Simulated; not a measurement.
Single-point calculation of EuNiGe2 (part 1 of 2)

The run: single-point calculation of EuNiGe2 (8 atoms in the cell). Method and program: DFT PBEsol, scalar-relativistic, plane waves, PAW, spin-polarised.

The structure derives from a Materials Project entry. Figures and captions count atoms from 1; the log counts them from 0 in places.

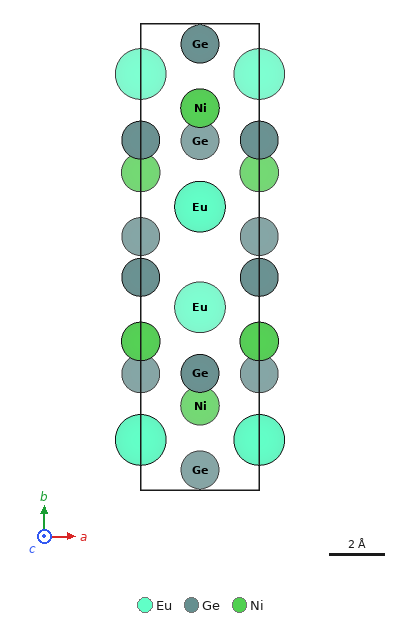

Fig. 1: The input geometry (spheres-only view of the cell 2 times as large as that of the calculation, set on its symmetry axes, along the c axis). An atom can appear more than once, as a periodic image.

## Input
```yaml
crystal:
  lattice:
    - [2.16396657, -8.51880541, 0.0]
    - [2.16396657, 8.51880541, 0.0]
    - [0.0, 0.0, 4.19890187]
  atoms:
    - { symbol: Eu, position: [0.892147, 0.107853, 0.75], spin: 7.0 }
    - { symbol: Eu, position: [0.107853, 0.892147, 0.25], spin: 7.0 }
    - { symbol: Ge, position: [0.543731, 0.456269, 0.75] }
    - { symbol: Ge, position: [0.456269, 0.543731, 0.25] }
    - { symbol: Ge, position: [0.249553, 0.750447, 0.75] }
    - { symbol: Ge, position: [0.750447, 0.249553, 0.25] }
    - { symbol: Ni, position: [0.681031, 0.318969, 0.75], spin: 0.8 }
    - { symbol: Ni, position: [0.318969, 0.681031, 0.25], spin: 0.8 }
basis:
  ecutwfc: 420
kpoints:
  mp_grid: { grid: [4, 4, 4] }
hamiltonian:
  xc: pbesol
scf:
  occupations: { method: gaussian, width: 0.1 }
  lower_state_search: "off"
output:
  forces: true
  stress: true
  eigenvalues: true
  populations: true
  hubbard: { sites: [{ species: Eu, l: f }] }
magnetization:
  spin_polarized: true
```

Machine: 8 threads of AMD EPYC (Zen 5), 32 GiB of memory available, shared host.

Launch command:
```bash
dft run input.yaml --threads 8 --pin off --max-ram 14336MiB --backend cpu --events-out ev --progress --plain --runs-dir out
```

## Log
```
basis.fft_grid_basis auto: the FFT boxes are laid along the combinations [[1, 1, 0], [0, 1, 0], [0, 0, 1]] of the cell's own vectors, 4.328, 8.789 and 4.199 Å long. The dense box has 30×60×30 points. Along the cell's own vectors, as sized, it would have 60×60×30, 2.00 times as many. Of the 8 symmetry operations that the crystal satisfies within crystal.symmetry.tolerance (time reversal apart; of a slab, those that keep its plane) the dense box along the cell's own vectors carries 8, and the one as laid loses 4 of those. basis.fft_grid_basis: typed keeps the cell's own vectors: state it where this run's energies or levels are differenced outside the engine with another run's, or held beside a run that keeps those vectors.
Eu: projections on atomic orbitals take those of the free atom [Kr 4d10] 4f7 5s2 5p6 5d0 6s2, of charge +0.00 (hamiltonian.pseudopotentials.projection_atoms); the dataset's partial waves leave at most 1.0e-3 of an orbital's norm unspanned inside its sphere
Engine: dft, x86_64-unknown-linux-gnu
Pseudopotentials: kind: paw
Pseudopotential: Eu, paw, valence charge 17, recommended cutoff 420 eV (normal), Eu.paw
Pseudopotential: Ge, paw, valence charge 14, recommended cutoff 420 eV (normal), Ge.paw
Pseudopotential: Ni, paw, valence charge 18, recommended cutoff 420 eV (normal), Ni.paw
Functional definition: PBEsol
  exchange = pbesol_x
  correlation = pbesol_c
Crystal: 8 atoms, lattice volume = 154.809 Å³
Basis set: ecut = 420 eV, 3009 PW (Γ), FFT grids on a1+a2, a2, a3, exchange–correlation on 60×120×60 points (8 copies of the dense FFT grid, shifted against one another)
Bands: 85, of which v1, the nominal top of the filled ones, is band 63 counted from 1 (62 counted from 0)
Symmetry: 8 space group operations
Space group: Cmcm (ITA 63), of the structure as read, at distance tolerance 5.4e-5 Å
Magnetic group: BNS 63.457 (UNI 555), of the structure as read, at distance tolerance 5.4e-5 Å
k-points: 21 of 64
Non-local potential: Eu, projectors of the file, l = 0: 3, l = 1: 2, l = 2: 2, l = 3: 3
Non-local potential: Ge, projectors of the file, l = 0: 2, l = 1: 2, l = 2: 3, l = 3: 1
Non-local potential: Ni, projectors of the file, l = 0: 3, l = 1: 2, l = 2: 3, l = 3: 1
PAW form: soft (Blöchl's): semilocal exchange-correlation on the pseudo side does not see the compensation charge
PAW frozen core: Eu, regenerated for the run's functional, and the local potential with it (the file was generated under x = pbe(κ = 0.804, μ = 0.2195149727645171), c = pbe(β = 0.06672455060314922))
PAW frozen core: Ge, regenerated for the run's functional, and the local potential with it (the file was generated under x = pbe(κ = 0.804, μ = 0.2195149727645171), c = pbe(β = 0.06672455060314922))
PAW frozen core: Ni, regenerated for the run's functional, and the local potential with it (the file was generated under x = pbe(κ = 0.804, μ = 0.2195149727645171), c = pbe(β = 0.06672455060314922))
PAW one-centre angular grid: Eu, 590 points (default); XC on 64 Gauss nodes
PAW one-centre angular grid: Ge, 590 points (default); XC on 64 Gauss nodes
PAW one-centre angular grid: Ni, 590 points (default); XC on 64 Gauss nodes
Initial density: superposition of atomic densities (chi_scale 0.1, normalization cell)
Starting moments: Σ|m| = 15.6 μB on 4 of 8 sites
Initial wavefunctions: pseudopotential atomic-orbital guess
Functional: x = pbesol(κ = 0.804, μ = 0.12345679012345678), c = pbesol(β = 0.046)
SCF iter   1: F=—  HF=-45955.523496 eV  |F-HF|=—  |Δ(HF+E_count)|=         —  Δρ=2.15e-1 (↑2.15e-1 ↓1.93e-1)  dr2=2.07e1  dr2_m=5.51e1  M=14.911 μB ∫|m|=14.981 μB  β_m=0.30  ethr=3.10e-3  ⟨swp⟩=5.6  Hψ=12238  notcnv=0  defer=29
preconditioner: auto → Kerker (q_TF=auto, 2.636 Å⁻¹)  [metal: Δε(μ)=0.013 eV  Ē_g=15.753 eV  σ=0.100 eV  W_gap=0.07  n_scr=44 (ndim 8)  ℏωp=30.7 eV  f_vac=0.000  D(μ)=5.01/eV (n_scr^D=44)]
spin=Collinear: Kerker preconditioning applied to the charge; magnetization (m = ρ↑ − ρ↓) channel mixes plain (no charge-response kernel on spin).
SCF iter   2: F=—  HF=-45956.553557 eV  |F-HF|=—  |Δ(HF+E_count)|=    1.03e0  Δρ=1.35e-1 (↑1.35e-1 ↓1.24e-1)  dr2=2.31e0  dr2_m=2.30e1  M=14.206 μB ∫|m|=14.397 μB  β_m=0.30  ethr=3.10e-3  ⟨swp⟩=3.4  Hψ=7883  notcnv=0  defer=366
SCF iter   3: F=—  HF=-45957.439163 eV  |F-HF|=—  |Δ(HF+E_count)|=   8.86e-1  Δρ=9.30e-2 (↑8.79e-2 ↓9.30e-2)  dr2=3.63e0  dr2_m=1.13e1  M=13.880 μB ∫|m|=14.058 μB  β_m=0.30  ethr=1.83e-3  ⟨swp⟩=2.2  Hψ=5684  notcnv=0  defer=354
SCF iter   4: F=—  HF=-45957.806517 eV  |F-HF|=—  |Δ(HF+E_count)|=   3.67e-1  Δρ=9.24e-2 (↑9.24e-2 ↓6.18e-2)  dr2=1.64e0  dr2_m=8.29e0  M=14.485 μB ∫|m|=14.611 μB  β_m=0.30  ethr=1.83e-3  ⟨swp⟩=2.3  Hψ=4478  notcnv=0  defer=354
SCF iter   5: F=—  HF=-45958.049797 eV  |F-HF|=—  |Δ(HF+E_count)|=   2.43e-1  Δρ=4.48e-2 (↑2.51e-2 ↓4.48e-2)  dr2=1.90e0  dr2_m=1.42e0  M=13.328 μB ∫|m|=13.551 μB  β_m=0.30  ethr=1.30e-3  ⟨swp⟩=3.4  Hψ=6290  notcnv=0  defer=358
SCF iter   6: F=—  HF=-45958.087710 eV  |F-HF|=—  |Δ(HF+E_count)|=   3.79e-2  Δρ=4.35e-2 (↑4.35e-2 ↓3.40e-2)  dr2=2.97e-1  dr2_m=2.09e0  M=14.019 μB ∫|m|=14.172 μB  β_m=0.30  ethr=1.30e-3  ⟨swp⟩=2.6  Hψ=4309  notcnv=0  defer=358
SCF iter   7: F=—  HF=-45958.191319 eV  |F-HF|=—  |Δ(HF+E_count)|=   1.04e-1  Δρ=2.68e-2 (↑9.59e-3 ↓2.68e-2)  dr2=7.53e-1  dr2_m=4.16e-1  M=13.407 μB ∫|m|=13.605 μB  β_m=0.30  ethr=2.35e-4  ⟨swp⟩=3.0  Hψ=5753  notcnv=0  defer=358
SCF iter   8: F=—  HF=-45958.196822 eV  |F-HF|=—  |Δ(HF+E_count)|=   5.50e-3  Δρ=2.10e-2 (↑1.31e-2 ↓2.10e-2)  dr2=1.25e-1  dr2_m=4.08e-1  M=13.575 μB ∫|m|=13.761 μB  β_m=0.30  ethr=2.35e-4  ⟨swp⟩=1.7  Hψ=3784  notcnv=0  defer=358
Mixer restart at iter 8: flushing history
spin-set hold released at iteration 8 (site moments contracting): the magnetisation degrees of freedom join the quasi-Newton model from the next iteration; the mixer history was flushed
SCF iter   9: F=—  HF=-45958.255913 eV  |F-HF|=—  |Δ(HF+E_count)|=   5.91e-2  Δρ=3.17e-2 (↑3.17e-2 ↓1.35e-2)  dr2=5.87e-1  dr2_m=7.14e-1  M=14.013 μB ∫|m|=14.154 μB  β_m=0.65  ethr=9.88e-5  ⟨swp⟩=2.5  Hψ=4416  notcnv=0  defer=358  recentre
SCF iter  10: F=—  HF=-45958.335948 eV  |F-HF|=—  |Δ(HF+E_count)|=   8.00e-2  Δρ=3.31e-2 (↑3.31e-2 ↓7.77e-3)  dr2=1.26e0  dr2_m=5.38e-1  M=14.101 μB ∫|m|=14.229 μB  β_m=0.82  ethr=9.88e-5  ⟨swp⟩=2.1  Hψ=4433  notcnv=0  defer=358
SCF iter  11: F=—  HF=-45958.266542 eV  |F-HF|=—  |Δ(HF+E_count)|=   6.94e-2  Δρ=8.29e-3 (↑8.29e-3 ↓1.35e-3)  dr2=1.24e-1  dr2_m=2.16e-2  M=13.648 μB ∫|m|=13.840 μB  β_m=0.79  ethr=9.88e-5  ⟨swp⟩=3.0  Hψ=5549  notcnv=0  defer=358
SCF iter  12: F=—  HF=-45958.265293 eV  |F-HF|=—  |Δ(HF+E_count)|=   1.25e-3  Δρ=7.48e-3 (↑7.48e-3 ↓7.08e-4)  dr2=9.29e-2  dr2_m=1.98e-2  M=13.647 μB ∫|m|=13.843 μB  β_m=0.88  ethr=9.84e-5  ⟨swp⟩=1.7  Hψ=4237  notcnv=0  defer=367
SCF iter  13: F=—  HF=-45958.269067 eV  |F-HF|=—  |Δ(HF+E_count)|=   3.77e-3  Δρ=5.50e-3 (↑5.50e-3 ↓4.66e-3)  dr2=1.26e-1  dr2_m=6.44e-4  M=13.537 μB ∫|m|=13.771 μB  β_m=0.61  ethr=7.37e-5  ⟨swp⟩=2.4  Hψ=4902  notcnv=0  defer=367
SCF iter  14: F=—  HF=-45958.260062 eV  |F-HF|=—  |Δ(HF+E_count)|=   9.01e-3  Δρ=3.97e-4 (↑3.97e-4 ↓2.73e-4)  dr2=1.72e-4  dr2_m=9.21e-5  M=13.507 μB ∫|m|=13.732 μB  β_m=0.63  ethr=7.37e-5  ⟨swp⟩=2.0  Hψ=4496  notcnv=0  defer=367
SCF iter  15: F=—  HF=-45958.260078 eV  |F-HF|=—  |Δ(HF+E_count)|=   1.57e-5  Δρ=9.04e-5 (↑9.04e-5 ↓8.87e-5)  dr2=2.78e-5  dr2_m=4.18e-6  M=13.513 μB ∫|m|=13.733 μB  β_m=0.79  ethr=1.36e-7  ⟨swp⟩=2.1  Hψ=5723  notcnv=0  defer=367
SCF iter  16: F=—  HF=-45958.260098 eV  |F-HF|=—  |Δ(HF+E_count)|=   2.05e-5  Δρ=3.70e-4 (↑3.70e-4 ↓1.05e-4)  dr2=2.55e-4  dr2_m=4.39e-5  M=13.508 μB ∫|m|=13.727 μB  β_m=0.79  ethr=2.20e-8  ⟨swp⟩=2.0  Hψ=5703  notcnv=0  defer=365
SCF iter  17: F=—  HF=-45958.260087 eV  |F-HF|=—  |Δ(HF+E_count)|=   1.14e-5  Δρ=6.03e-5 (↑5.47e-5 ↓6.03e-5)  dr2=1.35e-5  dr2_m=1.99e-6  M=13.513 μB ∫|m|=13.731 μB  β_m=0.85  ethr=2.20e-8  ⟨swp⟩=2.0  Hψ=5057  notcnv=0  defer=365
SCF iter  18: F=—  HF=-45958.260090 eV  |F-HF|=—  |Δ(HF+E_count)|=   2.75e-6  Δρ=1.88e-4 (↑1.88e-4 ↓4.12e-5)  dr2=6.79e-5  dr2_m=1.12e-5  M=13.516 μB ∫|m|=13.735 μB  β_m=0.60  ethr=1.07e-8  ⟨swp⟩=2.3  Hψ=4976  notcnv=0  defer=365  recentre
SCF iter  19: F=—  HF=-45958.260087 eV  |F-HF|=—  |Δ(HF+E_count)|=   3.20e-6  Δρ=2.40e-5 (↑2.40e-5 ↓3.25e-6)  dr2=1.07e-6  dr2_m=2.17e-7  M=13.513 μB ∫|m|=13.731 μB  β_m=0.59  ethr=1.07e-8  ⟨swp⟩=2.0  Hψ=3766  notcnv=0  defer=365
SCF iter  20: F=-45958.260086 eV  HF=-45958.260086 eV  |F-HF|=5.99e-8  |Δ(HF+E_count)|=   6.71e-8  Δρ=2.93e-6 (↑2.81e-6 ↓2.93e-6)  dr2=7.33e-8  dr2_m=7.76e-10  M=13.513 μB ∫|m|=13.732 μB  ethr=7.94e-11  ⟨swp⟩=11.1  Hψ=17737  notcnv=0
SCF 1 converged in 20 iterations: F = -45958.260086 eV  dr2 = 7.33e-8
  greatest PAW one-centre occupation: 1.001 electrons in one spin orbital (limit 2), on the Ni atom at site 7 (counted from 0), in its partial waves of l = 1
```

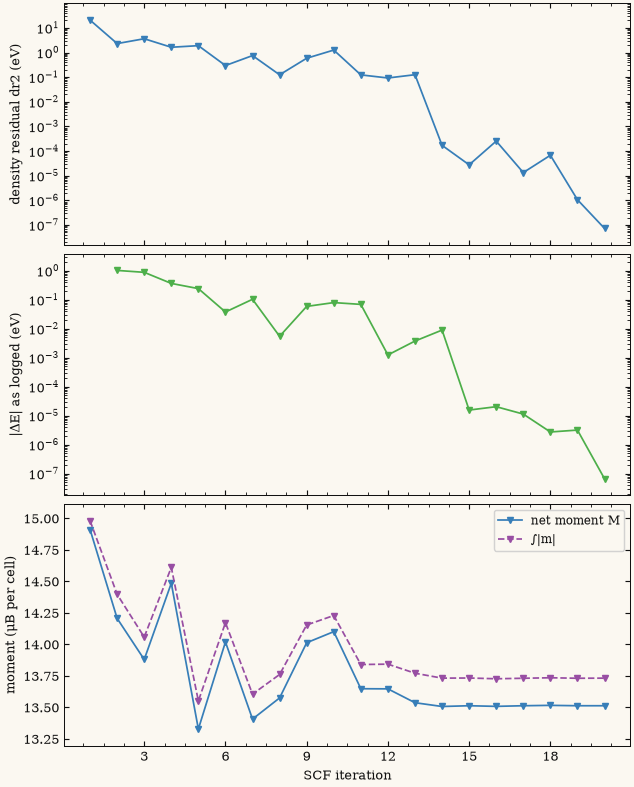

Fig. 2: Convergence of the self-consistent field: density residual dr2, size of the energy change and magnetic moment against the SCF iteration. The residual falls unevenly and jumps up by a factor of two or more 5 times on the way down. The net moment goes from 14.9 to 13.5 μB per cell.

```
SCF converged after 20 iterations
Magnetization: 13.5134 μB (69.7567 up, 56.2433 down)
Absolute magnetization: 13.7385 μB (∫|ρ↑−ρ↓|, with the PAW one-centre terms)
Spin contamination: 0.2091 ħ² per cell (⟨S²⟩ above its minimum at these occupations)
Per-site moments (μB) at R_I (Å): [(6.632934467671057, 1.3197549316991697), (6.632934467671059, 1.3197549316991697), (-0.01358460154670677, 0.9649463858042253), (-0.013584601546707152, 0.9649463858042253), (-0.009112389174680768, 0.9939823106804145), (-0.009112389174681034, 0.9939823106804145), (-0.01381330609851066, 0.9649463858042253), (-0.013813306098510824, 0.9649463858042253)]
Free energy (F): -45958.260086 eV
Harris-Foulkes:  -45958.260086 eV  (|F-HF|=5.99e-8)
Internal energy: -45958.214121 eV  (E = F + TS)
E sigma→0 (E₀):  -45958.237104 eV
Entropy (-TS):   -0.045965 eV (-5.746 meV/atom)
Fermi energy:    12.564460 eV
--- Per-component energies (eV) ---
  E_band       = -1073.769362
  E_kinetic    = 1729.792238
  E_local      = -22229.034435  (includes V_loc(G=0)·N_el)
  E_nonlocal   = 3883.172846
  E_hartree    = 9585.664348
  E_xc         = -828.401678
  E_vxc        = -892.279886  (∫ρ·V_xc dr)
  E_paw        = -23671.869082  (= ΣΔE_a)
  E_vpaw       = -2736.721994  (= ΣTr[D̂ρ^β])
  E_aug_tail   = 0.002169  (compensation charges beyond the density's cutoff)
  E_ewald      = -14432.780511
  E_core_change = 5.239985  (= ΣΔE_core)
  E_smearing   = -0.045965  (= −TS)
  E_closure    = 0.000000  (closes the sum)
  Σ components = -45958.260086   (vs F -45958.260086, Δ=0.00e0)
```

Time and hardware: the PBEsol single point behind this (8 atoms in its input) needed 3.2 s on 8 threads of AMD EPYC 9R45 (Zen 5). The machine was shared with other jobs. The program was a development build.
